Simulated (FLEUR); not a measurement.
# MnSe: parallel and opposed starts

Aim: find out whether MnSe carries moments, and which collinear order costs least.

Program: FLEUR MaX-R8.1. Level of theory: PBE with U = 4 eV on Mn d; all-electron FLAPW, Dirac cores, scalar-relativistic bands. Results are calculated unless marked as measured.

The database entry behind the starting cell differs from later determinations by our own check (about 0.4 % short), so it need not match the best structure at ambient conditions.

## 1. Starting point

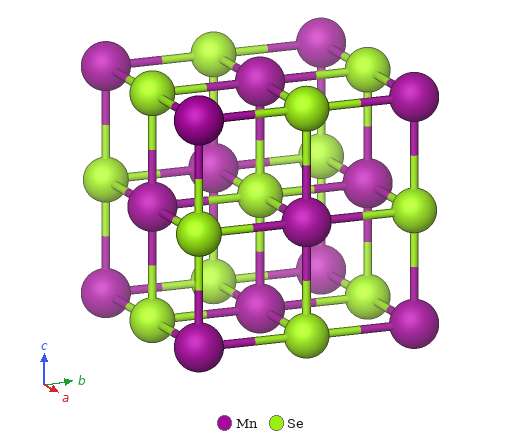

The starting structure, seen slightly off an axis (manganese purple, selenium green). This picture shows the conventional cell, with its axes. Some periodic images of atoms are drawn too.

As a file:

```cif
data_structure
_symmetry_space_group_name_H-M 'P 1'
_symmetry_Int_Tables_number 1
_cell_length_a 3.8467
_cell_length_b 3.8467
_cell_length_c 3.8467
_cell_angle_alpha 60.000
_cell_angle_beta 60.000
_cell_angle_gamma 60.000
_cell_volume 40.25
loop_
_atom_site_label
_atom_site_type_symbol
_atom_site_fract_x
_atom_site_fract_y
_atom_site_fract_z
_atom_site_occupancy
Mn1 Mn 0.00000 0.00000 0.00000 1
Se2 Se 0.50000 0.50000 0.50000 1
```

## 2. Run 1 (ferro +)

The parallel start comes first: it shows whether parallel moments hold. A Hubbard U acts on the open shell, since semilocal functionals spread its electrons too much.

inpgen writes inp.xml from crystal.txt; cutoffs, mixing, functional, smearing and local orbitals are then set in the file. The k list default-1 (kpts.xml, not shown) is a Γ-centred 8×8×8 mesh; where the ranks do not divide the number of points, some are split in two of half the weight.

Contents of inp.xml:

```
<?xml version="1.0" encoding="UTF-8" standalone="no"?>
<fleurInput fleurInputVersion="0.39">
   <comment>
      MnSe
   </comment>
   <calculationSetup>
      <cutoffs Kmax="3.6" Gmax="10.8" GmaxXC="10.8" numbands="0"/>
      <scfLoop itmax="120" minDistance="0.0001" maxIterBroyd="15" imix="Anderson" alpha="0.05" precondParam="0.0" spinf="2.0" sdNocoIR="T"/>
      <coreElectrons ctail="T" frcor="F" kcrel="0" coretail_lmax="0"/>
      <xcFunctional name="pbe" relativisticCorrections="F"/>
      <magnetism jspins="2"/>
      <soc l_soc="F" theta="0.0" phi="0.0" spav="F"/>
      <expertModes spex="0" secvar="F"/>
      <geometryOptimization l_f="F" forcealpha="1.0" forcemix="BFGS" epsdisp="0.00001" epsforce="0.00001"/>
      <ldaU l_linMix="F" mixParam="0.05" spinf="1.0"/>
   </calculationSetup>
   <cell>
      <bzIntegration valenceElectrons="31.0" mode="hist" fermiSmearingEnergy="0.00183747">
         <kPointListSelection listName="default-1"/>
         <xi:include xmlns:xi="http://www.w3.org/2001/XInclude" href="kpts.xml"> </xi:include>
      </bzIntegration>
      <xi:include xmlns:xi="http://www.w3.org/2001/XInclude" href="sym.xml"> </xi:include>
      <bulkLattice scale="1.0">
         <bravaisMatrix>
            <row-1>    0.0000000000000000     5.1400550589120000     5.1400550589120000</row-1>
            <row-2>    5.1400550589120000     0.0000000000000000     5.1400550589120000</row-2>
            <row-3>    5.1400550589120000     5.1400550589120000     0.0000000000000000</row-3>
         </bravaisMatrix>
      </bulkLattice>
   </cell>
   <atomSpecies>
      <species name="Manganese 4.500" element="Mn" atomicNumber="25">
         <mtSphere radius="2.51" gridPoints="829" logIncrement="0.015"/>
         <atomicCutoffs lmax="10" lnonsphr="8"/>
         <electronConfig flipSpins="F">
            <coreConfig>(1s1/2) (2s1/2) (2p1/2) (2p3/2)</coreConfig>
            <valenceConfig>(3s1/2) (3p1/2) (3p3/2) (4s1/2) (3d3/2) (3d5/2)</valenceConfig>
            <stateOccupation state="(3d3/2)" spinUp="1.75" spinDown="0.25"/>
            <stateOccupation state="(3d5/2)" spinUp="3.0" spinDown="0.0"/>
         </electronConfig>
         <energyParameters s="4" p="4" d="3" f="4"/>
         <ldaU l="2" U="4.0" J="0.0" l_amf="F"/>
         <lo type="SCLO" l="0" n="3" eDeriv="0"/>
         <lo type="SCLO" l="1" n="3" eDeriv="0"/>
      </species>
      <species name="Selenium (Se)" element="Se" atomicNumber="34">
         <mtSphere radius="2.51" gridPoints="829" logIncrement="0.015"/>
         <atomicCutoffs lmax="10" lnonsphr="8"/>
         <electronConfig flipSpins="F">
            <coreConfig>(1s1/2) (2s1/2) (2p1/2) (2p3/2) (3s1/2) (3p1/2) (3p3/2)</coreConfig>
            <valenceConfig>(4s1/2) (3d3/2) (3d5/2) (4p1/2) (4p3/2)</valenceConfig>
            <stateOccupation state="(4p1/2)" spinUp="0.666667" spinDown="0.666667"/>
            <stateOccupation state="(4p3/2)" spinUp="1.333333" spinDown="1.333333"/>
         </electronConfig>
         <energyParameters s="4" p="4" d="3" f="4"/>
      </species>
   </atomSpecies>
   <atomGroups>
      <atomGroup species="Manganese 4.500">
         <relPos label="                   1">.0000000000 .0000000000 .0000000000</relPos>
         <force calculate="T" relaxXYZ="TTT"/>
      </atomGroup>
      <atomGroup species="Selenium (Se)">
         <relPos label="                   2">1.000/2.000 1.000/2.000 1.000/2.000</relPos>
         <force calculate="T" relaxXYZ="TTT"/>
      </atomGroup>
   </atomGroups>
   <output dos="F" band="F" slice="F">
      <bandDOS minEnergy="-.5*Htr" maxEnergy="0.5*Htr" sigma="0.015" storeEVData="T"/>
      <plotting iplot="0" polar="F">
         <plot TwoD="T" vec1="  1.0  0.0  0.0" vec2="  0.0  1.0  0.0" vec3="  0.0  0.0  1.0" zero="  0.0  0.0  0.0" file="plot"/>
      </plotting>
      <moessbauerParams electricFieldGradient="F" isomerShift="F" coreHyperfine="F" valenceHyperfine="F"/>
   </output>
</fleurInput>
```

Contents of crystal.txt:

```
MnSe
&input film=F cartesian=F /
0.00000000000  2.72000000000  2.72000000000
2.72000000000  0.00000000000  2.72000000000
2.72000000000  2.72000000000  0.00000000000
1.8897261246
1.0 1.0 1.0

2
25 0.00000000000  0.00000000000  0.00000000000 : 4.500
34 0.50000000000  0.50000000000  0.50000000000

&kpt div1=8 div2=8 div3=8 gamma=T /
```

Started as:

```sh
$ OMP_NUM_THREADS=1 inpgen -f crystal.txt > inpgen.log  # inp.xml is then edited as shown
$ OMP_NUM_THREADS=1 mpirun -n 4 fleur_MPI > fleur.log
```

Log:

```text
Welcome to FLEUR        (www.flapw.de)
      MaX-Release 8.1          (www.max-centre.eu)

 ========== k-point set info ==========
 Selected k-point list: default-1
 k-point list type: mesh
 0 x 0 x 0
 Number of k points: 32

 ------------Calculation Setup---------------------------
 Number of MPI-tasks      :            4
 Number of PE/node        :            4
 Number of OMP-threads    :            1
 k-points in parallel     :            4
 pe's per k-point         :            1
 No of k-point loops      :            8
 Eigenvalue solver        :       lapack
 Number of basis functions:          234
 Approximate size of matrices (H+S) per k-point:         0.001 GB
 --------------------------------------------------------
 no density matrix found ... skipping LDA+U
 Reset of history
 Iteration:     1   Distance:       5.12161707 me/bohr^3
 Iteration:     2   Distance:       7.21476604 me/bohr^3
 Iteration:     3   Distance:       6.82366667 me/bohr^3
 Iteration:     4   Distance:       2.25395158 me/bohr^3
 Iteration:     5   Distance:       1.00587662 me/bohr^3
 Iteration:     6   Distance:       0.98681815 me/bohr^3
 Iteration:     7   Distance:       0.27445012 me/bohr^3
 Iteration:     8   Distance:       0.08787514 me/bohr^3
 Iteration:     9   Distance:       0.06199828 me/bohr^3
 Iteration:    10   Distance:       0.01310447 me/bohr^3
 Iteration:    11   Distance:       0.01169410 me/bohr^3
 Iteration:    12   Distance:       0.00132549 me/bohr^3
 Iteration:    13   Distance:       0.00162999 me/bohr^3
 Iteration:    14   Distance:       0.00018004 me/bohr^3
 Iteration:    15   Distance:       0.00006210 me/bohr^3

 ********************************************************************
 Run finished successfully
 Stop message:
   all done
 ********************************************************************

--- out.xml (last complete iteration) ---
<iteration numberForCurrentRun="   15" overallNumber="   15">
         [... left out ...]
         <bandgap value="1.3043201220" units="eV"/>
         <sumValenceSingleParticleEnergies value="-28.7949870370" units="Htr"/>
         <FermiEnergy value="0.2487224355" units="Htr"/>
         <valenceDensity>
            <mtCharges spin="1">
               <mtCharge atomType="1" total="9.1703690" s="1.1740823" p="3.1621208" d="4.8174978" f="0.0138503"/>
               <mtCharge atomType="2" total="7.5290960" s="0.8407970" p="1.6676754" d="5.0093452" f="0.0082502"/>
            </mtCharges>
            <mtCharges spin="2">
               <mtCharge atomType="1" total="4.4664318" s="1.1130156" p="3.1181953" d="0.2202545" f="0.0121943"/>
               <mtCharge atomType="2" total="7.4361580" s="0.8234827" p="1.6088567" d="5.0012388" f="0.0021399"/>
            </mtCharges>
            <spinDependentCharge spin="1" total="18.0000000" interstitial="1.3005350" mtSpheres="16.6994650"/>
            <spinDependentCharge spin="2" total="13.0000000" interstitial="1.0974102" mtSpheres="11.9025898"/>
            <totalCharge value="31.0000000000"/>
         </valenceDensity>
         [... left out ...]
         <allElectronCharges>
            <spinDependentCharge spin="1" total="32.0000000" interstitial="1.3005490" mtSpheres="30.6994510"/>
            <spinDependentCharge spin="2" total="27.0000000" interstitial="1.0974242" mtSpheres="25.9025758"/>
            <totalCharge value="58.9999999943"/>
         </allElectronCharges>
         <magneticMomentsInMTSpheres units="muBohr">
            <globalMagMoment atomType="1" vec="0.00000   0.00000   4.70394"/>
            <localMagMoment atomType="1" vec="0.00000   0.00000   4.70394"/>
            <globalMagMoment atomType="2" vec="0.00000   0.00000   0.09294"/>
            <localMagMoment atomType="2" vec="0.00000   0.00000   0.09294"/>
         </magneticMomentsInMTSpheres>
         <moessbauerParams unitsHFF="kG" unitsIS="e/bohr^3" unitsEFG="Htr/bohr^2">
         </moessbauerParams>
         <totalEnergy value="    -3588.8658389300" units="Htr">
            <sumOfEigenvalues value="    -2079.5707037789">
               <coreElectrons value="-2050.7757167419"/>
               <valenceElectrons value="-28.7949870370"/>
            </sumOfEigenvalues>
            <densityCoulombPotentialIntegral value="-5558.5051861668"/>
            <densityEffectivePotentialIntegral value="-5741.1565515896"/>
            <chargeDenXCDenIntegral value="-140.5047404623"/>
            <FockExchangeEnergyValence value="0.0000000000"/>
            <FockExchangeEnergyCore value="0.0000000000"/>
            <atomTypeDependentContributions atomType="1">
               <electronNucleiInteractionDifferentMTs value="1379.9216020321"/>
               <MadelungTerm value="-9.5406387102"/>
            </atomTypeDependentContributions>
            <atomTypeDependentContributions atomType="2">
               <electronNucleiInteractionDifferentMTs value="2930.2417515248"/>
               <MadelungTerm value="-11.3327554509"/>
            </atomTypeDependentContributions>
            <dftUCorrection value="-0.3423945231"/>
            <tkbTimesEntropy value="0.0000000000"/>
            <freeEnergy value="-3588.8658389300"/>
            <extrapolationTo0K value="-3588.8658389300"/>
         </totalEnergy>
         <ldaUDensityMatrix>
            <densityMatrixFor spin="1" atomType="1" uIndex="1" l="2" U="4.00000000" J="0.00000000">
               (+0.96629,+0.00000) (+0.00000,+0.00000) (+0.00000,+0.00000) (+0.00000,+0.00000) (+0.01393,+0.00000)
               (+0.00000,+0.00000) (+0.95235,+0.00000) (+0.00000,+0.00000) (+0.00000,+0.00000) (+0.00000,+0.00000)
               (+0.00000,+0.00000) (+0.00000,+0.00000) (+0.98022,+0.00000) (+0.00000,+0.00000) (+0.00000,+0.00000)
               (+0.00000,+0.00000) (+0.00000,+0.00000) (+0.00000,+0.00000) (+0.95235,+0.00000) (+0.00000,+0.00000)
               (+0.01393,+0.00000) (+0.00000,+0.00000) (+0.00000,+0.00000) (+0.00000,+0.00000) (+0.96629,+0.00000)
            </densityMatrixFor>
            <densityMatrixFor spin="2" atomType="1" uIndex="1" l="2" U="4.00000000" J="0.00000000">
               (+0.05125,+0.00000) (+0.00000,+0.00000) (+0.00000,+0.00000) (+0.00000,+0.00000) (+0.03601,+0.00000)
               (+0.00000,+0.00000) (+0.01524,+0.00000) (+0.00000,+0.00000) (+0.00000,+0.00000) (+0.00000,+0.00000)
               (+0.00000,+0.00000) (+0.00000,+0.00000) (+0.08726,+0.00000) (+0.00000,+0.00000) (+0.00000,+0.00000)
               (+0.00000,+0.00000) (+0.00000,+0.00000) (+0.00000,+0.00000) (+0.01524,+0.00000) (+0.00000,+0.00000)
               (+0.03601,+0.00000) (+0.00000,+0.00000) (+0.00000,+0.00000) (+0.00000,+0.00000) (+0.05125,+0.00000)
            </densityMatrixFor>
         </ldaUDensityMatrix>
         <ldaUDensityMatrixConvergence>
            <distance spin="1" distance="0.000000"/>
            <distance spin="2" distance="0.000002"/>
         </ldaUDensityMatrixConvergence>
         <densityConvergence units="me/bohr^3">
            <chargeDensity spin="1" distance="0.0000305019"/>
            <chargeDensity spin="2" distance="0.0000493448"/>
            <overallChargeDensity distance="0.0000620975"/>
            <spinDensity distance="0.0000536138"/>
         </densityConvergence>
      </iteration>
```

It took 21 s on 4 MPI ranks of Intel Xeon Platinum 8375C at 2.90GHz (Ice Lake), shared host; peak memory 0.27 GiB; 81 s of CPU time.

Spin moment in the muffin-tin sphere by atom:

| atom | spin moment in the muffin-tin sphere (μB) |
| --- | --- |
| Mn1 | 4.70 |
| Se2 | 0.09 |

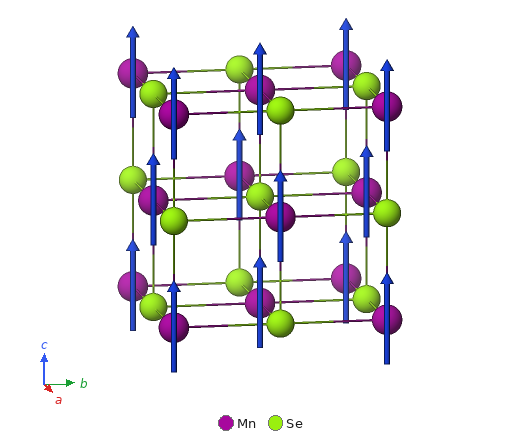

Spin moment in the muffin-tin sphere as arrows, the longest 4.70 μB. Up and down stand for the sign. Arrows give size and sign along the axis of quantisation, drawn up and down the page. Some periodic images of atoms are drawn too.

Numbers from this step:

```
free energy                                                       : -97658.0145 eV
program's band gap on this mesh (in a metal only a level spacing) : 1.304 eV
magnetization                                                     : 5 μB
final state                                                       : ferromagnetic
```

After 15 cycles the largest moment stands at 4.70 μB.

(Part 1 of 3 ends here.)

[Logs and program files are shortened in this print: banners, set-up blocks, solver, clock and traceback lines can be left out without a mark of their own.]

[Logs are printed without paths, hosts, clocks, repeated set-up lines and the standing remarks that a program may print on its own settings, such as how far it seeks lower states.]

[Hosts, paths, dates, database ids (printed as entryN), source tags and the programs' standing remarks are cut or masked in the printed files.]

[Where a cell is said to come from a database of computed structures, the database is the Materials Project.]
